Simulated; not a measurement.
# Structure of NbAgO₃

NbAgO₃ in the tetragonal space group P4mm; a = 3.924 Å and c = 4.031 Å. The picture shows the structure after relaxing cell and atoms with PBEsol.

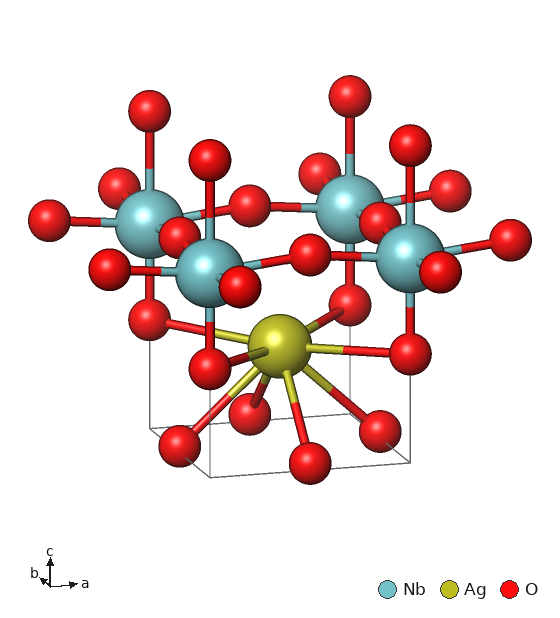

Atoms beyond the cell are drawn where they complete the neighbours of those inside.

Around each Nb lie six O, at the corners of a distorted octahedron, five at 1.85–1.97 Å and one at 2.18 Å. Each Ag has eight O neighbours, four at 2.66 Å and four at 2.78 Å. The NbO₆ octahedra share corners with one another. The bonds link all atoms into one three-dimensional net.

With 1 formula unit in a cell of 62.1 Å³ the density is 6.65 g/cm³. The run says nothing on whether this crystal structure is the stable one.

The run (cell relaxation, PBEsol, NbAgO3, 5 atoms, k-mesh 8×8×8, cutoff 420 eV) took 51 s on 4 threads of Arm Neoverse V2, shared host.
